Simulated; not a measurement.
**Geometry relaxation, with input and output: Ga9N7 (charge −2) (part 1 of 2)**

The run: geometry relaxation of Ga9N7 (defect cell, 16 atoms in the cell, total charge −2). Method and program: DFT PBE, scalar-relativistic, plane waves, PAW, no spin polarisation.

The structure derives from a Materials Project entry. It belongs to a series of runs on one base structure; here: Ga on a N site (b), charge -2, atoms relaxed at the host's cell.

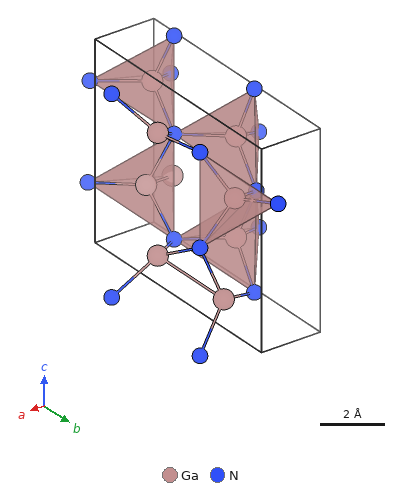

Fig. 1: The input geometry (polyhedral view of the cell of the calculation, seen slightly off an axis; polyhedra are completed across the faces of the cell). An atom can appear more than once, as a periodic image.

**The input**
```yaml
crystal:
  lattice:
    - [0.0, 0.0, -5.2431684262]
    - [6.4367416346, 1.0e-10, 0.0]
    - [-3.2183708173, -5.5743817732, 0.0]
  atoms:
    - { symbol: Ga, position: [0.6023619061, 0.1666666667, 0.3333333333] }
    - { symbol: Ga, position: [0.4937084435, 0.6677526457, 0.3355052914] }
    - { symbol: Ga, position: [0.4937084435, 0.1644947086, 0.8322473543] }
    - { symbol: Ga, position: [0.4937084435, 0.6677526457, 0.8322473543] }
    - { symbol: Ga, position: [-0.0262404456, 0.7643148969, 0.1321574484] }
    - { symbol: Ga, position: [-0.0262404456, 0.3678425516, 0.1321574484] }
    - { symbol: Ga, position: [-0.0186137401, 0.8333333333, 0.6666666667] }
    - { symbol: Ga, position: [-0.0262404456, 0.3678425516, 0.7356851031] }
    - { symbol: Ga, position: [0.1559116358, 0.1666666667, 0.3333333333] }
    - { symbol: "N", position: [0.1305318066, 0.6769102951, 0.3538205901] }
    - { symbol: "N", position: [0.1305318066, 0.1461794099, 0.8230897049] }
    - { symbol: "N", position: [0.1305318066, 0.6769102951, 0.8230897049] }
    - { symbol: "N", position: [0.6167501892, 0.8216709948, 0.1608354974] }
    - { symbol: "N", position: [0.6167501892, 0.3391645026, 0.1608354974] }
    - { symbol: "N", position: [0.616090217, 0.8333333333, 0.6666666667] }
    - { symbol: "N", position: [0.6167501892, 0.3391645026, 0.6783290052] }
  host:
    lattice:
      - [3.2183708173, 0.0, 0.0]
      - [-1.6091854087, 2.7871908866, 0.0]
      - [0.0, 0.0, 5.2431684262]
    atoms:
      - { symbol: Ga, position: [0.6666666667, 0.3333333333, 0.4991348648] }
      - { symbol: Ga, position: [0.3333333333, 0.6666666667, 0.9991348648] }
      - { symbol: "N", position: [0.6666666667, 0.3333333333, 0.8758651352] }
      - { symbol: "N", position: [0.3333333333, 0.6666666667, 0.3758651352] }
total_charge: -2
basis:
  ecutwfc: 420
  xc_grid: 2
kpoints:
  mp_grid: { grid: [1, 1, 1], shift: [0.0, 0.0, 0.0] }
hamiltonian:
  xc: pbe
scf:
  occupations: { method: gaussian, width: 0.01 }
output:
  forces: true
  stress: false
  eigenvalues: true
  charged_corrections:
    defect_position: [0.12413486, 0.16666667, 0.33333333]
    epsilon: [[10.4928, 0.0, 0.0], [0.0, 10.4928, 0.0], [0.0, 0.0, 11.6882]]
relax:
  adjacent_minimum: "off"
  f_tol: 0.025
  max_steps: 45
```

Run on 4 threads of Arm Neoverse N1, 16 GiB of memory available, shared host.

Launched with:
```bash
dft run input.yaml --threads 4 --pin off --max-ram 8192MiB --backend cpu --events-out ev --progress --plain --runs-dir out
```

**Log**
```
Engine: dft, aarch64-unknown-linux-gnu
Pseudopotentials: kind: paw
Pseudopotential: Ga, paw, valence charge 13, recommended cutoff 420 eV (normal), Ga.paw
Pseudopotential: N, paw, valence charge 5, recommended cutoff 420 eV (normal), N.paw
Functional definition: PBE
  parameter kappa = 0.804
  parameter beta = 0.06672455060314922
  exchange = pbe_x(kappa = kappa, mu = beta*pi^2/3)
  correlation = pbe_c(beta = beta)
Crystal: 16 atoms, lattice volume = 188.129 Å³
Basis set: ecut = 420 eV, 3713 PW (Γ), exchange–correlation on 72×90×90 points (8 copies of the dense FFT grid, shifted against one another)
Bands: 93, of which v1, the nominal top of the filled ones, is band 77 counted from 1 (76 counted from 0)
Symmetry: 6 space group operations
Space group: P3m1 (ITA 156), of the structure as read, at distance tolerance 5.7e-5 Å
k-points: 1
Non-local potential: Ga, projectors of the file, l = 0: 2, l = 1: 2, l = 2: 3, l = 3: 1
Non-local potential: N, projectors of the file, l = 0: 2, l = 1: 2, l = 2: 1
PAW form: soft (Blöchl's): semilocal exchange-correlation on the pseudo side does not see the compensation charge
PAW one-centre angular grid: Ga, 590 points (default); XC on 64 Gauss nodes
PAW one-centre angular grid: N, 110 points (default); XC on 64 Gauss nodes
Initial density: superposition of atomic densities (neutral atoms scaled as one to the charged cell's electrons: chi_scale 0, normalization atom), corrected by the library's trained network
Initial wavefunctions: pseudopotential atomic-orbital guess
Functional: x = pbe(κ = 0.804, μ = 0.2195149727645171), c = pbe(β = 0.06672455060314922)
SCF iter   1: F=—  HF=-36709.929297 eV  |F-HF|=—  |Δ(HF+E_count)|=         —  Δρ=6.98e-2  dr2=5.20e0  ethr=1.77e-3  ⟨swp⟩=6.0  Hψ=309  notcnv=0  defer=5
preconditioner: auto → Kerker (q_TF=auto, 2.639 Å⁻¹)  [metal: Δε(μ)=0.000 eV  Ē_g=15.250 eV  σ=0.010 eV  W_gap=0.00  n_scr=58 (ndim 8)  ℏωp=33.6 eV  f_vac=0.005  D(μ)=225.68/eV (n_scr^D=10164)]
SCF iter   2: F=—  HF=-36708.176020 eV  |F-HF|=—  |Δ(HF+E_count)|=    1.75e0  Δρ=2.34e-2  dr2=8.06e-1  ethr=1.77e-3  ⟨swp⟩=2.0  Hψ=187  notcnv=0  defer=6
SCF iter   3: F=—  HF=-36707.783548 eV  |F-HF|=—  |Δ(HF+E_count)|=   3.92e-1  Δρ=1.28e-2  dr2=3.09e-1  ethr=5.24e-4  ⟨swp⟩=2.0  Hψ=167  notcnv=0  defer=6
SCF iter   4: F=—  HF=-36707.710780 eV  |F-HF|=—  |Δ(HF+E_count)|=   7.28e-2  Δρ=4.62e-3  dr2=3.32e-2  ethr=2.00e-4  ⟨swp⟩=2.0  Hψ=167  notcnv=0  defer=6
SCF iter   5: F=—  HF=-36707.724023 eV  |F-HF|=—  |Δ(HF+E_count)|=   1.32e-2  Δρ=1.15e-3  dr2=2.43e-3  ethr=2.15e-5  ⟨swp⟩=2.0  Hψ=173  notcnv=0  defer=6
SCF iter   6: F=—  HF=-36707.723824 eV  |F-HF|=—  |Δ(HF+E_count)|=   1.99e-4  Δρ=5.92e-4  dr2=7.56e-4  ethr=1.58e-6  ⟨swp⟩=2.0  Hψ=179  notcnv=0  defer=6
SCF iter   7: F=—  HF=-36707.723764 eV  |F-HF|=—  |Δ(HF+E_count)|=   6.00e-5  Δρ=2.39e-4  dr2=1.71e-4  ethr=4.91e-7  ⟨swp⟩=2.0  Hψ=155  notcnv=0  defer=6
SCF iter   8: F=—  HF=-36707.723798 eV  |F-HF|=—  |Δ(HF+E_count)|=   3.34e-5  Δρ=7.61e-5  dr2=2.06e-5  ethr=1.11e-7  ⟨swp⟩=2.0  Hψ=158  notcnv=0  defer=6
SCF iter   9: F=-36707.723789 eV  HF=-36707.723797 eV  |F-HF|=7.82e-6  |Δ(HF+E_count)|=   8.50e-7  Δρ=4.17e-5  dr2=4.61e-6  ethr=1.01e-8  ⟨swp⟩=11.0  Hψ=454  notcnv=0
SCF 1 converged in 9 iterations: F = -36707.723789 eV  dr2 = 4.61e-6
  greatest PAW one-centre occupation: 0.996 electrons in one spin orbital (limit 2), on the Ga atom at site 1 (counted from 0), in its partial waves of l = 2
relax step   1: F+E_penalty+E_count = -36707.72378921 eV  Δ(F+E_penalty+E_count) = +0.000e0 eV  max|allowed force component| = 9.888e-1 eV/Å  Δτ_max = 0.0000 Å  (9 SCF iters, dr2 threshold 1.56e-5 eV, accepted)
Initial density: handed on by an earlier stage of this run
Initial wavefunctions: those handed on with the density
iter 1 solved again at ethr=7.83e-6 eV; its pass at ethr=3.10e-3 eV (dr2=1.21e-2 eV) is discarded
SCF iter   1: F=—  HF=-36707.862717 eV  |F-HF|=—  |Δ(HF+E_count)|=         —  Δρ=3.12e-3  dr2=1.13e-2  ethr=7.83e-6  ⟨swp⟩=2.0  Hψ=282  notcnv=0  defer=6
preconditioner: auto → Kerker (q_TF=auto, 2.639 Å⁻¹)  [metal: Δε(μ)=0.000 eV  Ē_g=16.486 eV  σ=0.010 eV  W_gap=0.00  n_scr=58 (ndim 8)  ℏωp=33.6 eV  f_vac=0.002  D(μ)=225.68/eV (n_scr^D=10164)]
SCF iter   2: F=—  HF=-36707.861564 eV  |F-HF|=—  |Δ(HF+E_count)|=   1.15e-3  Δρ=1.71e-3  dr2=4.41e-3  ethr=7.36e-6  ⟨swp⟩=2.0  Hψ=96  notcnv=0  defer=6
SCF iter   3: F=—  HF=-36707.861017 eV  |F-HF|=—  |Δ(HF+E_count)|=   5.47e-4  Δρ=3.91e-4  dr2=5.05e-4  ethr=2.86e-6  ⟨swp⟩=2.0  Hψ=141  notcnv=0  defer=6
SCF iter   4: F=—  HF=-36707.860882 eV  |F-HF|=—  |Δ(HF+E_count)|=   1.35e-4  Δρ=2.14e-4  dr2=1.54e-4  ethr=3.28e-7  ⟨swp⟩=2.0  Hψ=169  notcnv=0  defer=6
iter 5 did not close the SCF: its close was put off for the readings that it lacked (scf_convergence_deferred on its scf_iter line)
SCF iter   5: F=-36707.860818 eV  HF=-36707.860842 eV  |F-HF|=2.43e-5  |Δ(HF+E_count)|=   3.95e-5  Δρ=7.53e-5  dr2=3.84e-5  ethr=1.00e-7  ⟨swp⟩=2.0  Hψ=148  notcnv=0  defer=6
SCF iter   6: F=-36707.860832 eV  HF=-36707.860835 eV  |F-HF|=3.24e-6  |Δ(HF+E_count)|=   7.15e-6  Δρ=2.56e-5  dr2=4.17e-6  ethr=2.49e-8  ⟨swp⟩=10.0  Hψ=401  notcnv=0
SCF 2 converged in 6 iterations: F = -36707.860832 eV  dr2 = 4.17e-6
relax step   2: F+E_penalty+E_count = -36707.86083185 eV  Δ(F+E_penalty+E_count) = -1.370e-1 eV  max|allowed force component| = 3.053e-1 eV/Å  Δτ_max = 0.0414 Å  (6 SCF iters, dr2 threshold 6.11e-5 eV, accepted)
SCF iter   1: F=—  HF=-36707.882146 eV  |F-HF|=—  |Δ(HF+E_count)|=         —  Δρ=1.81e-3  dr2=3.44e-3  ethr=2.33e-5  ⟨swp⟩=3.0  Hψ=211  notcnv=0  defer=6
preconditioner: auto → Kerker (q_TF=auto, 2.639 Å⁻¹)  [metal: Δε(μ)=0.000 eV  Ē_g=16.478 eV  σ=0.010 eV  W_gap=0.00  n_scr=58 (ndim 8)  ℏωp=33.6 eV  f_vac=0.002  D(μ)=225.68/eV (n_scr^D=10164)]
SCF iter   2: F=—  HF=-36707.881786 eV  |F-HF|=—  |Δ(HF+E_count)|=   3.61e-4  Δρ=9.63e-4  dr2=1.17e-3  ethr=2.23e-6  ⟨swp⟩=2.0  Hψ=112  notcnv=0  defer=6
SCF iter   3: F=—  HF=-36707.881673 eV  |F-HF|=—  |Δ(HF+E_count)|=   1.13e-4  Δρ=2.08e-4  dr2=1.47e-4  ethr=7.57e-7  ⟨swp⟩=2.0  Hψ=141  notcnv=0  defer=6
SCF iter   4: F=—  HF=-36707.881642 eV  |F-HF|=—  |Δ(HF+E_count)|=   3.11e-5  Δρ=1.10e-4  dr2=5.01e-5  ethr=9.56e-8  ⟨swp⟩=2.0  Hψ=164  notcnv=0  defer=6
SCF iter   5: F=—  HF=-36707.881629 eV  |F-HF|=—  |Δ(HF+E_count)|=   1.25e-5  Δρ=4.17e-5  dr2=1.20e-5  ethr=3.25e-8  ⟨swp⟩=2.0  Hψ=156  notcnv=0  defer=6
SCF iter   6: F=-36707.881626 eV  HF=-36707.881627 eV  |F-HF|=8.81e-7  |Δ(HF+E_count)|=   2.22e-6  Δρ=1.46e-5  dr2=1.21e-6  ethr=3.78e-9  ⟨swp⟩=11.0  Hψ=407  notcnv=0
SCF 3 converged in 6 iterations: F = -36707.881626 eV  dr2 = 1.21e-6
relax step   3: F+E_penalty+E_count = -36707.88162615 eV  Δ(F+E_penalty+E_count) = -2.079e-2 eV  max|allowed force component| = 7.772e-2 eV/Å  Δτ_max = 0.0210 Å  (6 SCF iters, dr2 threshold 5.83e-6 eV, accepted)
SCF iter   1: F=—  HF=-36707.885927 eV  |F-HF|=—  |Δ(HF+E_count)|=         —  Δρ=1.76e-3  dr2=6.94e-3  ethr=1.11e-5  ⟨swp⟩=4.0  Hψ=212  notcnv=0  defer=6
preconditioner: auto → Kerker (q_TF=auto, 2.639 Å⁻¹)  [metal: Δε(μ)=0.000 eV  Ē_g=16.474 eV  σ=0.010 eV  W_gap=0.00  n_scr=58 (ndim 8)  ℏωp=33.6 eV  f_vac=0.002  D(μ)=225.68/eV (n_scr^D=10164)]
SCF iter   2: F=—  HF=-36707.884959 eV  |F-HF|=—  |Δ(HF+E_count)|=   9.68e-4  Δρ=9.46e-4  dr2=2.54e-3  ethr=4.51e-6  ⟨swp⟩=2.0  Hψ=112  notcnv=0  defer=6
SCF iter   3: F=—  HF=-36707.884476 eV  |F-HF|=—  |Δ(HF+E_count)|=   4.83e-4  Δρ=2.43e-4  dr2=2.44e-4  ethr=1.65e-6  ⟨swp⟩=2.0  Hψ=141  notcnv=0  defer=6
SCF iter   4: F=—  HF=-36707.884423 eV  |F-HF|=—  |Δ(HF+E_count)|=   5.34e-5  Δρ=1.21e-4  dr2=5.48e-5  ethr=1.58e-7  ⟨swp⟩=2.0  Hψ=163  notcnv=0  defer=6
SCF iter   5: F=—  HF=-36707.884411 eV  |F-HF|=—  |Δ(HF+E_count)|=   1.14e-5  Δρ=4.50e-5  dr2=1.09e-5  ethr=3.56e-8  ⟨swp⟩=2.0  Hψ=158  notcnv=0  defer=6
SCF iter   6: F=—  HF=-36707.884410 eV  |F-HF|=—  |Δ(HF+E_count)|=   1.71e-6  Δρ=1.82e-5  dr2=1.48e-6  ethr=7.08e-9  ⟨swp⟩=2.0  Hψ=124  notcnv=0  defer=6
SCF iter   7: F=—  HF=-36707.884410 eV  |F-HF|=—  |Δ(HF+E_count)|=   8.70e-8  Δρ=1.15e-5  dr2=2.21e-7  ethr=9.61e-10  ⟨swp⟩=2.0  Hψ=148  notcnv=0  defer=6
SCF iter   8: F=-36707.884409 eV  HF=-36707.884409 eV  |F-HF|=6.51e-8  |Δ(HF+E_count)|=   1.89e-7  Δρ=4.70e-6  dr2=8.91e-8  ethr=6.49e-11  ⟨swp⟩=11.0  Hψ=425  notcnv=0
SCF 4 converged in 8 iterations: F = -36707.884409 eV  dr2 = 8.91e-8
relax step   4: F+E_penalty+E_count = -36707.88440941 eV  Δ(F+E_penalty+E_count) = -2.783e-3 eV  max|allowed force component| = 5.432e-2 eV/Å  Δτ_max = 0.0199 Å  (8 SCF iters, accepted)
SCF iter   1: F=—  HF=-36707.885023 eV  |F-HF|=—  |Δ(HF+E_count)|=         —  Δρ=4.97e-4  dr2=6.40e-4  ethr=3.47e-6  ⟨swp⟩=3.0  Hψ=211  notcnv=0  defer=6
preconditioner: auto → Kerker (q_TF=auto, 2.639 Å⁻¹)  [metal: Δε(μ)=0.000 eV  Ē_g=16.473 eV  σ=0.010 eV  W_gap=0.00  n_scr=58 (ndim 8)  ℏωp=33.6 eV  f_vac=0.003  D(μ)=225.68/eV (n_scr^D=10164)]
SCF iter   2: F=—  HF=-36707.884963 eV  |F-HF|=—  |Δ(HF+E_count)|=   6.01e-5  Δρ=2.43e-4  dr2=1.96e-4  ethr=4.15e-7  ⟨swp⟩=1.0  Hψ=107  notcnv=0  defer=6
SCF iter   3: F=—  HF=-36707.884927 eV  |F-HF|=—  |Δ(HF+E_count)|=   3.60e-5  Δρ=5.88e-5  dr2=1.52e-5  ethr=1.27e-7  ⟨swp⟩=2.0  Hψ=103  notcnv=0  defer=6
SCF iter   4: F=—  HF=-36707.884921 eV  |F-HF|=—  |Δ(HF+E_count)|=   6.45e-6  Δρ=2.81e-5  dr2=2.27e-6  ethr=9.90e-9  ⟨swp⟩=2.0  Hψ=164  notcnv=0  defer=6
SCF iter   5: F=—  HF=-36707.884920 eV  |F-HF|=—  |Δ(HF+E_count)|=   1.25e-6  Δρ=1.21e-5  dr2=5.49e-7  ethr=1.47e-9  ⟨swp⟩=2.0  Hψ=162  notcnv=0  defer=6
SCF iter   6: F=-36707.884920 eV  HF=-36707.884920 eV  |F-HF|=3.53e-8  |Δ(HF+E_count)|=   8.36e-8  Δρ=3.76e-6  dr2=6.10e-8  ethr=6.49e-11  ⟨swp⟩=8.0  Hψ=400  notcnv=0
SCF 5 converged in 6 iterations: F = -36707.884920 eV  dr2 = 6.10e-8
relax step   5: F+E_penalty+E_count = -36707.88491954 eV  Δ(F+E_penalty+E_count) = -5.101e-4 eV  max|allowed force component| = 1.737e-2 eV/Å  Δτ_max = 0.0055 Å  (6 SCF iters, accepted)
```

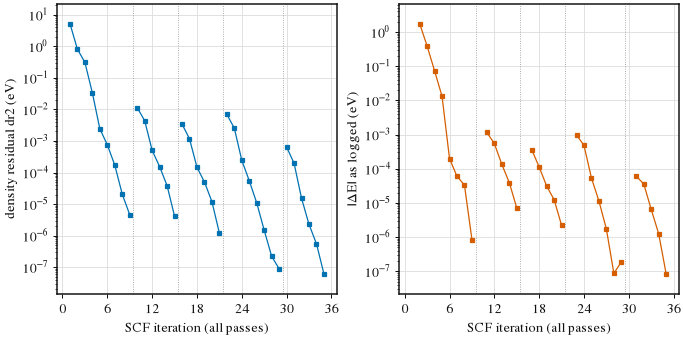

Fig. 2: Convergence of the self-consistent field: density residual dr2 and size of the energy change against the SCF iteration. The dotted lines part the SCF passes of the relaxation: geometry steps, rejected trials and re-solves on a re-selected basis. The 5 passes take 6 to 9 iterations each, 35 in all.

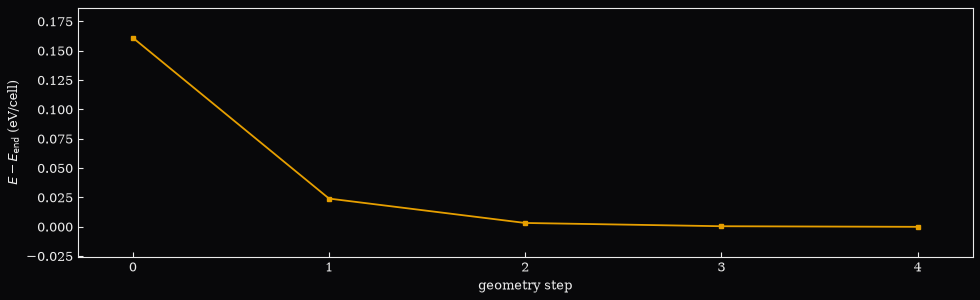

Fig. 3: Progress of the relaxation, step by step (the first geometry is step 0 here and step 1 in the log).
